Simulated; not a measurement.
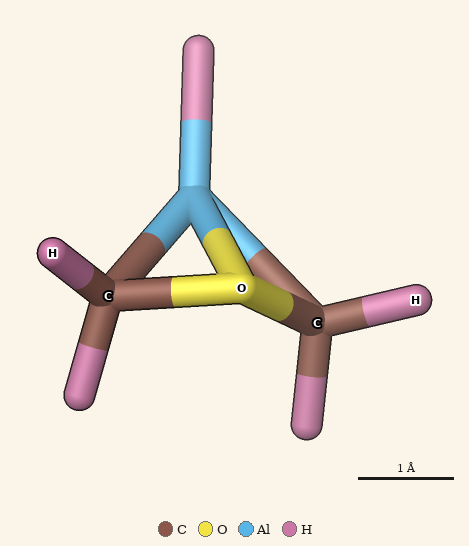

Fig. 1: The structure (stick view, seen at a tilt). Sticks mark near contacts. Bond lengths as drawn: Al–C 1.94 Å, Al–H 1.58 Å, Al–O 2.04 Å, C–H 1.09 Å and C–O 1.47 Å.

# Single-point calculation of C₂H₅AlO

C₂H₅AlO, computed with RKS PBE-D4/def2-TZVPP.

The geometry is a minimum found at another level. The geometry comes from this level: PBE0-D4/def2-TZVP.

The input
```yaml
crystal:
  periodic: [false, false, false]
  atoms:
    - {symbol: C, position_ang: [-0.394365, 0.923526, -0.705751]}
    - {symbol: O, position_ang: [0.827474, 0.430435, -0.051570]}
    - {symbol: C, position_ang: [0.669035, -1.019963, 0.136271]}
    - {symbol: Al, position_ang: [-0.926329, -0.151560, 0.820049]}
    - {symbol: H, position_ang: [-0.451523, 0.565803, -1.736123]}
    - {symbol: H, position_ang: [-0.362204, 2.011615, -0.674642]}
    - {symbol: H, position_ang: [1.479025, -1.353465, 0.783287]}
    - {symbol: H, position_ang: [0.700138, -1.539044, -0.824192]}
    - {symbol: H, position_ang: [-1.541241, 0.132642, 2.252652]}
basis:
  gaussian: {orbitals: def2-TZVPP}
hamiltonian: {xc: pbe, dispersion: d4}
```

Machine: 2 threads of Arm Neoverse V2, 23 GiB of memory available, shared host.

Launch command:
```bash
dft run in.yaml --threads 2 --pin off --events-out ev --progress --plain --max-ram 4352MiB
```

Log
```
Functional definition: PBE
  name "PBE"
  cite "Perdew, Burke & Ernzerhof, Phys. Rev. Lett. 77, 3865 (1996) doi:10.1103/PhysRevLett.77.3865"
  parent pbe
  parameter kappa = 0.804
  parameter beta = 0.06672455060314922
  exchange = pbe_x(kappa = kappa, mu = beta*pi^2/3)
  correlation = pbe_c(beta = beta)
1075 factors; their error is unknown
mean field evaluation 1: about -10778.1545 eV, gradient 7.1e1 eV
mean field evaluation 2: about -10711.4571 eV, gradient 1.7e2 eV
mean field evaluation 4: about -10790.1243 eV, gradient 1.9e1 eV
mean field evaluation 8: about -10790.7582 eV, gradient 2.9e-1 eV
mean field evaluation 16: about -10790.7390 eV, gradient 5.1e-4 eV
mean field -10790.73902814 eV, -396.5523450584 hartree, gradient 3.1e-5 eV, S^2 0.000000; 0 other end points of the search recorded, 0 dependent functions left out
reference -10790.73907240 eV, -396.5523466849 hartree; 19, 19 occupied and 186, 186 virtual orbitals, 1075 factors
Total energy: -10790.89476921 eV, -396.5580684374 hartree
```

Key numbers

| quantity | value |
| --- | --- |
| outcome | converged |
| total energy | −10790.8948 eV |
| mean-field energy | −10790.7391 eV |
| dispersion energy | −0.1557 eV |
| SCF solution under orbital rotations | stable |
| wall time | 2.3 s (CPU time 4.3 s) |
| peak memory | 0.22 GiB |
